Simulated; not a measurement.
# CHAl (singlet): trial inputs and their diagnosis at distance Al1–C2 = 1.543 Å

3 inputs are run for CHAl (singlet) as typed; the log has to tell whether the result can be used and what must change.

Method: the settings change from run to run; program: unnamed code, Gaussian basis.

35 further runs of the same task are left out: 7 for a known fault of the program, 22 that didn't finish, 6 set aside as unsound or not needed.

## Step 1: The system

The geometry derives from a PBE0/def2-TZVP stationary point (not a proven minimum). One bond is set to the value named and the two fragments are kept rigid.

3 atoms, charge 0, spin multiplicity 1.

Atoms are counted from 1 here; the program's logs count them from 0.

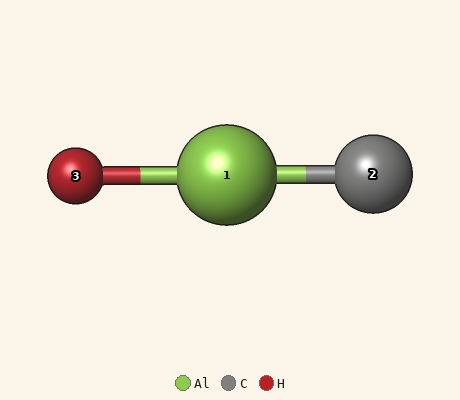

The geometry (aluminium green, carbon grey, hydrogen red); atoms are numbered from 1 in the order of the file.

## Step 2: Try 1

File in.yaml:

```yaml
crystal:
  periodic: [false, false, false]
  atoms:
    - {symbol: Al, position_ang: [0.000000, 0.000000, -0.016037]}
    - {symbol: C, position_ang: [0.000000, 0.000000, -1.559037]}
    - {symbol: H, position_ang: [0.000000, 0.000000, 1.575074]}
basis:
  gaussian: {orbitals: aug-cc-pVDZ}
magnetization: {spin_polarized: false}
correlation: {method: sc_nevpt2, electrons: outside_noble_gas}
scf: {lower_state_search: off}
```

On the command line:

```
$ dft run in.yaml --threads 1 --pin off --events-out ev --progress --plain --max-ram 2393MiB
```

The program printed:

```text
Error: this correlation method needs an active space: name one as the reference
```

Wall time 0.03 s (1 thread of Arm Neoverse V2, shared host).

What is wrong: The run was refused. This method needs an active space and has none. Fix: add an active_space block.

## Step 3: Try 2

File in.yaml:

```yaml
crystal:
  periodic: [false, false, false]
  atoms:
    - {symbol: Al, position_ang: [0.000000, 0.000000, -0.016037]}
    - {symbol: C, position_ang: [0.000000, 0.000000, -1.559037]}
    - {symbol: H, position_ang: [0.000000, 0.000000, 1.575074]}
basis:
  gaussian: {orbitals: def2-TZVPP}
magnetization: {spin_polarized: false}
correlation: {method: ccsdtq, electrons: all}
scf: {lower_state_search: off}
```

The command is unchanged.

The program printed:

```text
Functional definition: HF
  name "HF"
  cite "Fock, Z. Phys. 61, 126 (1930) doi:10.1007/BF01340294"
  parent pbe
  exchange = exact_x
  correlation = 0
these checks for a lower state are left out or cut short: stability, starts, cluster_reference, orbital_swaps, neighbouring_geometries, increment
1013 factors; integrals over basis functions are off by at most 2.3e-7 eV
mean field evaluation 1: about -7619.1687 eV, gradient 2.1e1 eV
mean field evaluation 2: about -7619.1697 eV, gradient 2.1e1 eV
mean field evaluation 4: about -7620.5865 eV, gradient 2.5e0 eV
mean field evaluation 8: about -7620.6417 eV, gradient 8.2e-2 eV
mean field -7620.64177239 eV, -280.0534196789 hartree, gradient 8.1e-6 eV, S^2 0.000000; 0 other end points of the search recorded, 0 dependent functions left out
reference -7620.64177239 eV, -280.0534196789 hartree; 10, 10 occupied and 77, 77 virtual orbitals, 1013 factors
Error: with its amplitudes the run needs 224.07 GiB of memory by its plan, which may be too low or too high, and 2.33 GiB are given
refused for memory
```

Wall time 0.87 s (1 thread of Arm Neoverse V2, shared host).

Diagnosis: The run was refused for memory. The method is too large for the memory allowed. Cure: freeze cores, shrink the basis or take a lower level.

## Step 4: Try 3

File in.yaml:

```yaml
crystal:
  periodic: [false, false, false]
  atoms:
    - {symbol: Al, position_ang: [0.000000, 0.000000, -0.016037]}
    - {symbol: C, position_ang: [0.000000, 0.000000, -1.559037]}
    - {symbol: H, position_ang: [0.000000, 0.000000, 1.575074]}
basis:
  gaussian: {orbitals: def2-SVP}
magnetization: {spin_polarized: false, initial_magnetization: 1}
correlation: {method: mp2, electrons: outside_noble_gas}
accuracy: high
scf: {lower_state_search: full}
output: {forces: true}
```

The command is unchanged.

The program printed:

```text
Error: a molecule whose nuclei and cores have a total charge of 20 cannot have a net charge of 0 together with 1 unpaired electrons
```

Wall time 0.03 s (1 thread of Arm Neoverse V2, shared host).

Diagnosis: The run was refused. The number of unpaired electrons doesn't fit the electron count. To mend it, make charge and initial_magnetization agree.

## Step 5: Summary

```
try                     level          ended                                                            cause    time
  1   'sc_nevpt2'/aug-cc-pVDZ        refused                   this method needs an active space and has none  0.03 s
  2  CCSDTQ on RHF/def2-TZVPP  out of memory                   the method is too large for the memory allowed  0.87 s
  3      MP2 on ROHF/def2-SVP        refused  the number of unpaired electrons doesn't fit the electron count  0.03 s
```

2 refused, 1 out of memory.
